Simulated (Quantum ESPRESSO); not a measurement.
# How the Hubbard U moves the magnetism of PrTl

Two starts of PrTl are run at each rung of the Hubbard U.

Calculated with Quantum ESPRESSO 7.5; PBE; plane waves with SSSP 1.3 efficiency PBE potentials, no spin-orbit coupling (settings of the first rung).

## Step 1: The structure

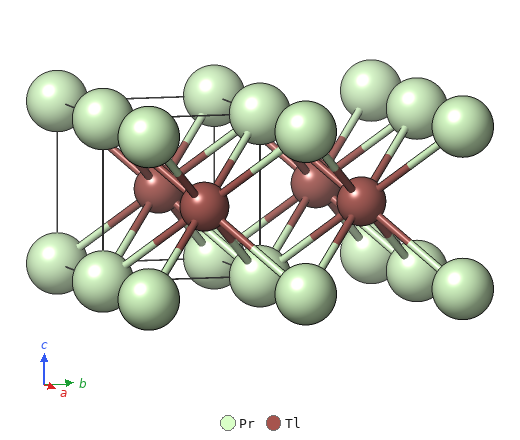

The starting structure, seen slightly off an axis (praseodymium light green, thallium brown). 2×2×1 cells are drawn. Some periodic images of atoms are drawn too.

As a file:

```cif
data_structure
_symmetry_space_group_name_H-M 'P 1'
_symmetry_Int_Tables_number 1
_cell_length_a 3.9156
_cell_length_b 3.9156
_cell_length_c 3.9156
_cell_angle_alpha 90.000
_cell_angle_beta 90.000
_cell_angle_gamma 90.000
_cell_volume 60.04
loop_
_atom_site_label
_atom_site_type_symbol
_atom_site_fract_x
_atom_site_fract_y
_atom_site_fract_z
_atom_site_occupancy
Pr1 Pr 0.00000 0.00000 0.00000 1
Tl2 Tl 0.50000 0.50000 0.50000 1
```

The cell comes from Materials Project 2023-11-01, a database of computed structures, and need not be the stable phase.

## Step 2: Rung 1, start ferro +

ASE passes magmoms on as starting_magnetization. pw.x reads values of 1 or more as Bohr magnetons; where all are smaller, it reads them as fractions of the valence charge.

File pw.py:

```python
from ase import Atoms
from ase.calculators.espresso import Espresso, EspressoProfile

atoms = Atoms(['Pr', 'Tl'],
    cell=[[3.9156306, 0.0, 0.0],
         [0.0, 3.9156306, 0.0],
         [0.0, 0.0, 3.9156306]],
    scaled_positions=[[0.0, 0.0, 0.0],
         [0.5, 0.5, 0.5]],
    pbc=True,
    magmoms=[2.0, 0.0])
input_data = {
    'control': {'calculation': 'scf', 'prefix': 'pwscf', 'outdir': './tmp', 'disk_io': 'nowf', 'tprnfor': True, 'tstress': True},
    'system': {'ecutwfc': 50.0, 'ecutrho': 400.0, 'nbnd': 21, 'occupations': 'smearing', 'smearing': 'fd', 'degauss': 0.00367493, 'nspin': 2},
    'electrons': {'conv_thr': 4e-09, 'electron_maxstep': 150, 'mixing_beta': 0.3},
}
atoms.calc = Espresso(
    profile=EspressoProfile(command='mpirun -n 4 pw.x -nk 4', pseudo_dir='pseudo'),
    pseudopotentials={'Tl': 'Tl_pbe_v1.2.uspp.F.UPF', 'Pr': 'Pr.paw.z_13.atompaw.wentzcovitch.v1.2.upf'},
    input_data=input_data,
    kpts=(8, 8, 8),
    koffset=(0, 0, 0))
atoms.get_potential_energy()
energy = atoms.calc.results['free_energy']
print(f'free energy: {energy:.6f} eV')
print('site moments (muB):', atoms.get_magnetic_moments().round(3))
```

Launch:

```bash
OMP_NUM_THREADS=1 python3 pw.py > pw.log
```

The log of the run:

```text
free energy: -8889.422170 eV
site moments (muB): [2.436 0.05 ]

--- espresso.pwo ---
Program PWSCF v.7.5 starts

Warning: card &CELL ignored
Warning: card &FCP ignored
Warning: card &RISM ignored

     file Pr.paw.z_13.atompaw.wentzcovitch.v1.2.upf: wavefunction(s)  6S 0P 5D 0D 0F renormalized
     Message from routine setup:
     using ibrav=0 with symmetry is DISCOURAGED, use correct ibrav instead

     K-points division:     npool     =       4
     Subspace diagonalization in iterative solution of the eigenvalue problem:

     bravais-lattice index     =            0
     lattice parameter (alat)  =       7.3995  a.u.
     unit-cell volume          =     405.1368 (a.u.)^3
     number of atoms/cell      =            2
     number of atomic types    =            2
     number of electrons       =        26.00
     number of Kohn-Sham states=           21
     kinetic-energy cutoff     =      50.0000  Ry
     charge density cutoff     =     400.0000  Ry
     scf convergence threshold =      4.0E-09
     mixing beta               =       0.3000
     number of iterations used =            8  plain     mixing
     Exchange-correlation= SLA  PW   PBE  PBE
                           (   1   4   3   4   0   0   0)

     celldm(1)=   7.399469  celldm(2)=   0.000000  celldm(3)=   0.000000
     celldm(4)=   0.000000  celldm(5)=   0.000000  celldm(6)=   0.000000

     crystal axes: (cart. coord. in units of alat)
               a(1) = (   1.000000   0.000000   0.000000 )
               a(2) = (   0.000000   1.000000   0.000000 )
               a(3) = (   0.000000   0.000000   1.000000 )

     reciprocal axes: (cart. coord. in units 2 pi/alat)
               b(1) = (  1.000000  0.000000  0.000000 )
               b(2) = (  0.000000  1.000000  0.000000 )
               b(3) = (  0.000000  0.000000  1.000000 )

     PseudoPot. # 1 for Pr read from file:
     Pr.paw.z_13.atompaw.wentzcovitch.v1.2.upf
     Pseudo is Projector augmented-wave + core cor, Zval = 13.0

     PseudoPot. # 2 for Tl read from file:
     Tl_pbe_v1.2.uspp.F.UPF
     Pseudo is Ultrasoft + core correction, Zval = 13.0

     atomic species   valence    mass     pseudopotential
     Pr               13.00   140.90766     Pr( 1.00)
     Tl               13.00   204.38000     Tl( 1.00)

     Starting magnetic structure
     atomic species   magnetization
     Pr              0.154
     Tl              0.000

     48 Sym. Ops., with inversion, found

   Cartesian axes

     site n.     atom                  positions (alat units)
         1        Pr     tau(   1) = (   0.0000000   0.0000000   0.0000000  )
         2        Tl     tau(   2) = (   0.5000000   0.5000000   0.5000000  )

     number of k points=    35  Fermi-Dirac smearing, width (Ry)=  0.0037
                       cart. coord. in units 2pi/alat
        k(    1) = (   0.0000000   0.0000000   0.0000000), wk =   0.0019531
        k(    2) = (   0.0000000   0.0000000   0.1250000), wk =   0.0117188
        k(    3) = (   0.0000000   0.0000000   0.2500000), wk =   0.0117188
        k(    4) = (   0.0000000   0.0000000   0.3750000), wk =   0.0117188
        k(    5) = (   0.0000000   0.0000000  -0.5000000), wk =   0.0058594
        [... 30 further k-points ...]

     Dense  grid:    54795 G-vectors     FFT dimensions: (  48,  48,  48)

     Smooth grid:    19381 G-vectors     FFT dimensions: (  36,  36,  36)

     Generating pointlists ...
     new r_m :   0.3572 (alat units)  2.6434 (a.u.) for type    1
     new r_m :   0.3572 (alat units)  2.6434 (a.u.) for type    2

     Initial potential from superposition of free atoms

     starting charge      25.9877, renormalised to      26.0000

     negative rho (up, down):  2.428E-02 2.436E-02
     Starting wfcs are   41 randomized atomic wfcs
     Checking if some PAW data can be deallocated...

     Self-consistent Calculation

     iteration #  1     ecut=    50.00 Ry     beta= 0.30
     Davidson diagonalization with overlap
     ethr =  1.00E-02,  avg # of iterations =  1.5

     negative rho (up, down):  2.448E-02 2.448E-02

     total energy              =    -652.98164948 Ry
     estimated scf accuracy    <       0.81091473 Ry

     total magnetization       =     3.45 Bohr mag/cell
     absolute magnetization    =     3.45 Bohr mag/cell

     iteration #  2     ecut=    50.00 Ry     beta= 0.30
     Davidson diagonalization with overlap
     ethr =  3.12E-03,  avg # of iterations =  4.6

     negative rho (up, down):  2.457E-02 2.455E-02

     total energy              =    -653.26806141 Ry
     estimated scf accuracy    <       2.99563956 Ry

     total magnetization       =     0.79 Bohr mag/cell
     absolute magnetization    =     0.79 Bohr mag/cell

     [... further iterations left out ...]

     iteration # 23     ecut=    50.00 Ry     beta= 0.30
     Davidson diagonalization with overlap
     ethr =  8.14E-11,  avg # of iterations =  2.7

     negative rho (up, down):  2.571E-02 2.546E-02

     total energy              =    -653.36053574 Ry
     estimated scf accuracy    <          4.1E-09 Ry

     total magnetization       =     2.80 Bohr mag/cell
     absolute magnetization    =     2.80 Bohr mag/cell

     iteration # 24     ecut=    50.00 Ry     beta= 0.30
     Davidson diagonalization with overlap
     ethr =  1.60E-11,  avg # of iterations =  3.5

     negative rho (up, down):  2.571E-02 2.546E-02

     Magnetic moment per site  (integrated on atomic sphere of radius R)
     atom   1 (R=0.357)  charge= 10.9582  magn=  2.4364
     atom   2 (R=0.357)  charge= 12.0278  magn=  0.0502

     End of self-consistent calculation

     [... lines left out ...]
     the Fermi energy is    12.0305 ev

!    total energy              =    -653.36053574 Ry
     estimated scf accuracy    <          1.2E-09 Ry
     smearing contrib. (-TS)   =      -0.00720821 Ry
     internal energy E=F+TS    =    -653.35332753 Ry

     The total energy is F=E-TS. E is the sum of the following terms:
     one-electron contribution =     -30.24089699 Ry
     hartree contribution      =      36.94282452 Ry
     xc contribution           =     -74.30055349 Ry
     ewald contribution        =    -166.23636546 Ry
     one-center paw contrib.   =    -419.51833610 Ry

     total magnetization       =     2.80 Bohr mag/cell
     absolute magnetization    =     2.80 Bohr mag/cell

     convergence has been achieved in  24 iterations

     negative rho (up, down):  2.571E-02 2.546E-02

     Forces acting on atoms (cartesian axes, Ry/au):

     atom    1 type  1   force =     0.00000000    0.00000000    0.00000000
     atom    2 type  2   force =     0.00000000    0.00000000    0.00000000

     Total force =     0.000000     Total SCF correction =     0.000000

     Computing stress (Cartesian axis) and pressure

     negative rho (up, down):  2.571E-02 2.546E-02
          total   stress  (Ry/bohr**3)                   (kbar)     P=        3.71
   0.00002521   0.00000000   0.00000000            3.71        0.00        0.00
   0.00000000   0.00002521   0.00000000            0.00        3.71        0.00
   0.00000000   0.00000000   0.00002521            0.00        0.00        3.71

=------------------------------------------------------------------------------=
   JOB DONE.
=------------------------------------------------------------------------------=
```

It took 84 s on 4 MPI ranks of Intel Xeon Platinum 8259CL at 2.50GHz (Skylake/Cascade Lake), shared host; peak memory 0.96 GiB; 5.6 min of CPU time.

Spin moment in the atom's sphere by atom:

```
atom  spin moment in the atom's sphere (μB)
 Pr1                                   2.44
 Tl2                                   0.05
```

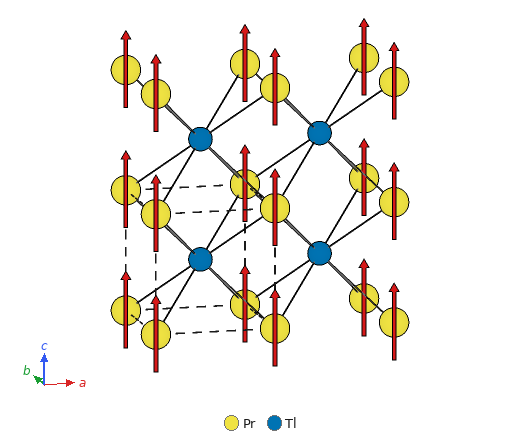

Spin moment in the atom's sphere as arrows, the longest 2.44 μB. Up and down stand for the sign. Arrows give size and sign along the axis of quantisation, drawn up and down the page. 2×1×2 cells are drawn. Some periodic images of atoms are drawn too.

This step gave:

```yaml
magnetization: 2.802 μB
final_state: ferromagnetic
```

## Step 3: Rung 1, start antiferro q=(0,0,1/2) +-

The wavevector q is in fractions of the reciprocal vectors of the crystal's primitive cell, as the cells of these inputs are built from it; moments change sign between cells as cos(2π q·R).

File pw.py:

```python
from ase import Atoms
from ase.calculators.espresso import Espresso, EspressoProfile

atoms = Atoms(['Pr', 'Pr', 'Tl', 'Tl'],
    cell=[[3.9156306, 0.0, 0.0],
         [0.0, 3.9156306, 0.0],
         [0.0, 0.0, 7.8312612]],
    scaled_positions=[[0.0, 0.0, 0.0],
         [0.0, 0.0, 0.5],
         [0.5, 0.5, 0.25],
         [0.5, 0.5, 0.75]],
    pbc=True,
    magmoms=[2.0, -2.0, 0.0, 0.0])
input_data = {
    'control': {'calculation': 'scf', 'prefix': 'pwscf', 'outdir': './tmp', 'disk_io': 'nowf', 'tprnfor': True, 'tstress': True},
    'system': {'ecutwfc': 50.0, 'ecutrho': 400.0, 'nbnd': 35, 'occupations': 'smearing', 'smearing': 'fd', 'degauss': 0.00367493, 'nspin': 2},
    'electrons': {'conv_thr': 8e-09, 'electron_maxstep': 150, 'mixing_beta': 0.3},
}
atoms.calc = Espresso(
    profile=EspressoProfile(command='mpirun -n 4 pw.x -nk 4', pseudo_dir='pseudo'),
    pseudopotentials={'Tl': 'Tl_pbe_v1.2.uspp.F.UPF', 'Pr': 'Pr.paw.z_13.atompaw.wentzcovitch.v1.2.upf'},
    input_data=input_data,
    kpts=(8, 8, 4),
    koffset=(0, 0, 0))
atoms.get_potential_energy()
energy = atoms.calc.results['free_energy']
print(f'free energy: {energy:.6f} eV')
print('site moments (muB):', atoms.get_magnetic_moments().round(3))
```

File espresso.pwi:

```
&CONTROL
   calculation      = 'scf'
   tstress          = .true.
   tprnfor          = .true.
   outdir           = './tmp'
   prefix           = 'pwscf'
   disk_io          = 'nowf'
   pseudo_dir       = 'pseudo'
/
&SYSTEM
   nbnd             = 35
   ecutwfc          = 50.0
   ecutrho          = 400.0
   occupations      = 'smearing'
   degauss          = 0.00367493
   smearing         = 'fd'
   nspin            = 2
   starting_magnetization(1) = 2.0
   starting_magnetization(2) = -2.0
   starting_magnetization(3) = 0.0
   ntyp             = 3
   nat              = 4
   ibrav            = 0
/
&ELECTRONS
   electron_maxstep = 150
   conv_thr         = 8e-09
   mixing_beta      = 0.3
/
&IONS
/
&CELL
/
&FCP
/
&RISM
/
ATOMIC_SPECIES
Pr  140.90766 Pr.paw.z_13.atompaw.wentzcovitch.v1.2.upf
Pr1 140.90766 Pr.paw.z_13.atompaw.wentzcovitch.v1.2.upf
Tl  204.38 Tl_pbe_v1.2.uspp.F.UPF

K_POINTS automatic
8 8 4  0 0 0

CELL_PARAMETERS angstrom
3.91563060000000 0.00000000000000 0.00000000000000
0.00000000000000 3.91563060000000 0.00000000000000
0.00000000000000 0.00000000000000 7.83126120000000

ATOMIC_POSITIONS angstrom
Pr  0.0000000000 0.0000000000 0.0000000000  
Pr1 0.0000000000 0.0000000000 3.9156306000  
Tl  1.9578153000 1.9578153000 1.9578153000  
Tl  1.9578153000 1.9578153000 5.8734459000
```

Launch:

```bash
OMP_NUM_THREADS=1 python3 pw.py > pw.log
```

The log of the run:

```text
     [... lines left out ...]
--- espresso.pwo ---
Program PWSCF v.7.5 starts
     [... lines left out ...]
     number of atoms/cell      =            4
     [... lines left out ...]
     number of electrons       =        52.00
     number of Kohn-Sham states=           35
     kinetic-energy cutoff     =      50.0000  Ry
     charge density cutoff     =     400.0000  Ry
     scf convergence threshold =      8.0E-09
     [... lines left out ...]
     16 Sym. Ops., with inversion, found
     [... lines left out ...]
     number of k points=    45  Fermi-Dirac smearing, width (Ry)=  0.0037
     [... lines left out ...]
     iteration # 70     ecut=    50.00 Ry     beta= 0.30
     [... lines left out ...]
     Magnetic moment per site  (integrated on atomic sphere of radius R)
     atom   1 (R=0.357)  charge= 10.9515  magn=  2.3685
     atom   2 (R=0.357)  charge= 10.9515  magn= -2.3691
     atom   3 (R=0.357)  charge= 12.0331  magn= -0.0000
     atom   4 (R=0.357)  charge= 12.0331  magn= -0.0000
     [... lines left out ...]
     the Fermi energy is    12.0471 ev
!    total energy              =   -1306.71626768 Ry
     estimated scf accuracy    <          4.9E-09 Ry
     smearing contrib. (-TS)   =      -0.01639193 Ry
     [... lines left out ...]
     total magnetization       =    -0.00 Bohr mag/cell
     absolute magnetization    =     5.27 Bohr mag/cell
     convergence has been achieved in  70 iterations
     [... lines left out ...]
     Total force =     0.000058     Total SCF correction =     0.000163
     [... lines left out ...]
```

It took 13 min on 4 MPI ranks; peak memory 1.8 GiB.

The run was cut off at the time limit after its SCF loop had closed; no result of it is taken.

## Step 4: Rung 2, start ferro +

File pw.in:

```
&CONTROL
  calculation = 'scf'
  prefix = 'pwscf'
  outdir = './tmp'
  pseudo_dir = './pseudo'
  disk_io = 'nowf'
  tprnfor = .true.
  tstress = .true.
/
&SYSTEM
  ibrav = 0
  nat = 2
  ntyp = 2
  ecutwfc = 50
  ecutrho = 400
  nbnd = 21
  occupations = 'smearing'
  smearing = 'fd'
  degauss = 0.00367493
  nspin = 2
  starting_magnetization(1) = 0.1538
  starting_magnetization(2) = 0
/
&ELECTRONS
  conv_thr = 4d-09
  electron_maxstep = 150
  mixing_beta = 0.3
/
ATOMIC_SPECIES
Pr    140.9077 Pr.paw.z_13.atompaw.wentzcovitch.v1.2.upf
Tl    204.3800 Tl_pbe_v1.2.uspp.F.UPF
CELL_PARAMETERS bohr
   7.3994694392    0.0000000000    0.0000000000
   0.0000000000    7.3994694392    0.0000000000
   0.0000000000    0.0000000000    7.3994694392
ATOMIC_POSITIONS crystal
Pr      0.0000000000    0.0000000000    0.0000000000
Tl      0.5000000000    0.5000000000    0.5000000000
K_POINTS automatic
8 8 8 0 0 0
HUBBARD {atomic}
U Pr-4f 1.5000
```

Launch:

```bash
OMP_NUM_THREADS=1 mpirun -n 4 pw.x -nk 4 -in pw.in > pw.out
```

The log of the run:

```text
     [... lines left out ...]
Program PWSCF v.7.5 starts
     [... lines left out ...]
     number of atoms/cell      =            2
     [... lines left out ...]
     number of electrons       =        26.00
     number of Kohn-Sham states=           21
     kinetic-energy cutoff     =      50.0000  Ry
     charge density cutoff     =     400.0000  Ry
     scf convergence threshold =      4.0E-09
     [... lines left out ...]
     48 Sym. Ops., with inversion, found
     [... lines left out ...]
     number of k points=    35  Fermi-Dirac smearing, width (Ry)=  0.0037
     [... lines left out ...]
     iteration # 18     ecut=    50.00 Ry     beta= 0.30
     [... lines left out ...]
     Magnetic moment per site  (integrated on atomic sphere of radius R)
     atom   1 (R=0.357)  charge= 10.9620  magn=  2.4984
     atom   2 (R=0.357)  charge= 12.0286  magn=  0.0651
     [... lines left out ...]
     Tr[ns(  1)] (up, down, total) =   2.37100  0.04484  2.41584
     [... lines left out ...]
     the Fermi energy is    11.9695 ev
!    total energy              =    -653.29571953 Ry
     estimated scf accuracy    <          1.2E-09 Ry
     smearing contrib. (-TS)   =      -0.00789870 Ry
     [... lines left out ...]
     total magnetization       =     2.92 Bohr mag/cell
     absolute magnetization    =     2.92 Bohr mag/cell
     convergence has been achieved in  18 iterations
     [... lines left out ...]
     Total force =     0.000000     Total SCF correction =     0.000000
     [... lines left out ...]
          total   stress  (Ry/bohr**3)                   (kbar)     P=       10.23
     [... lines left out ...]
```

It took 69 s on 4 MPI ranks; peak memory 0.91 GiB.

Read from the output:

| Property | Result |
| --- | --- |
| magnetization | 2.917 μB |
| final state | ferromagnetic |
| largest moment | 2.498 μB |

## Step 5: Rung 2, start antiferro q=(0,0,1/2) +-

File pw.in:

```
&CONTROL
  calculation = 'scf'
  prefix = 'pwscf'
  outdir = './tmp'
  pseudo_dir = './pseudo'
  disk_io = 'nowf'
  tprnfor = .true.
  tstress = .true.
/
&SYSTEM
  ibrav = 0
  nat = 4
  ntyp = 3
  ecutwfc = 50
  ecutrho = 400
  nbnd = 35
  occupations = 'smearing'
  smearing = 'fd'
  degauss = 0.00367493
  nspin = 2
  starting_magnetization(1) = 0.1538
  starting_magnetization(2) = -0.1538
  starting_magnetization(3) = 0
/
&ELECTRONS
  conv_thr = 8d-09
  electron_maxstep = 150
  mixing_beta = 0.3
/
ATOMIC_SPECIES
Pr1   140.9077 Pr.paw.z_13.atompaw.wentzcovitch.v1.2.upf
Pr2   140.9077 Pr.paw.z_13.atompaw.wentzcovitch.v1.2.upf
Tl    204.3800 Tl_pbe_v1.2.uspp.F.UPF
CELL_PARAMETERS bohr
   7.3994694392    0.0000000000    0.0000000000
   0.0000000000    7.3994694392    0.0000000000
   0.0000000000    0.0000000000   14.7989388784
ATOMIC_POSITIONS crystal
Pr1     0.0000000000    0.0000000000    0.0000000000
Pr2     0.0000000000    0.0000000000    0.5000000000
Tl      0.5000000000    0.5000000000    0.2500000000
Tl      0.5000000000    0.5000000000    0.7500000000
K_POINTS automatic
8 8 4 0 0 0
HUBBARD {atomic}
U Pr1-4f 1.5000
U Pr2-4f 1.5000
```

The log of the run:

```text
     [... lines left out ...]
Program PWSCF v.7.5 starts
     [... lines left out ...]
     number of atoms/cell      =            4
     [... lines left out ...]
     number of electrons       =        52.00
     number of Kohn-Sham states=           35
     kinetic-energy cutoff     =      50.0000  Ry
     charge density cutoff     =     400.0000  Ry
     scf convergence threshold =      8.0E-09
     [... lines left out ...]
     16 Sym. Ops., with inversion, found
     [... lines left out ...]
     number of k points=    45  Fermi-Dirac smearing, width (Ry)=  0.0037
     [... lines left out ...]
     iteration # 47     ecut=    50.00 Ry     beta= 0.30
     [... lines left out ...]
     Magnetic moment per site  (integrated on atomic sphere of radius R)
     atom   1 (R=0.357)  charge= 10.9464  magn=  2.3796
     atom   2 (R=0.357)  charge= 10.9384  magn= -2.3467
     atom   3 (R=0.357)  charge= 12.0329  magn=  0.0068
     atom   4 (R=0.357)  charge= 12.0329  magn=  0.0068
     [... lines left out ...]
     Tr[ns(  1)] (up, down, total) =   2.32249  0.04913  2.37162
     [... lines left out ...]
     Tr[ns(  2)] (up, down, total) =   0.05520  2.27564  2.33084
     [... lines left out ...]
     the Fermi energy is    12.0904 ev
!    total energy              =   -1306.63871512 Ry
     estimated scf accuracy    <          6.5E-10 Ry
     smearing contrib. (-TS)   =      -0.01080310 Ry
     [... lines left out ...]
     total magnetization       =     0.06 Bohr mag/cell
     absolute magnetization    =     5.24 Bohr mag/cell
     convergence has been achieved in  47 iterations
     [... lines left out ...]
     Total force =     0.001182     Total SCF correction =     0.000040
     [... lines left out ...]
          total   stress  (Ry/bohr**3)                   (kbar)     P=       14.97
     [... lines left out ...]
```

Run time: 9.3 min. Hardware: 4 MPI ranks; peak memory 1.8 GiB.

Read from the output:

| Item | Value |
| --- | --- |
| magnetization | 0.056 μB |
| final state | antiferromagnetic |
| largest moment | 2.380 μB |

(Part 1 of 3 ends here.)

[Logs and program files are shortened in this print: banners, set-up blocks, solver, clock and traceback lines can be left out without a mark of their own.]

[Logs are printed without paths, hosts, clocks, repeated set-up lines and the standing remarks that a program may print on its own settings, such as how far it seeks lower states.]

[Hosts, paths, dates, database ids (printed as entryN), source tags and the programs' standing remarks are cut or masked in the printed files.]

[Where a cell is said to come from a database of computed structures, the database is the Materials Project.]
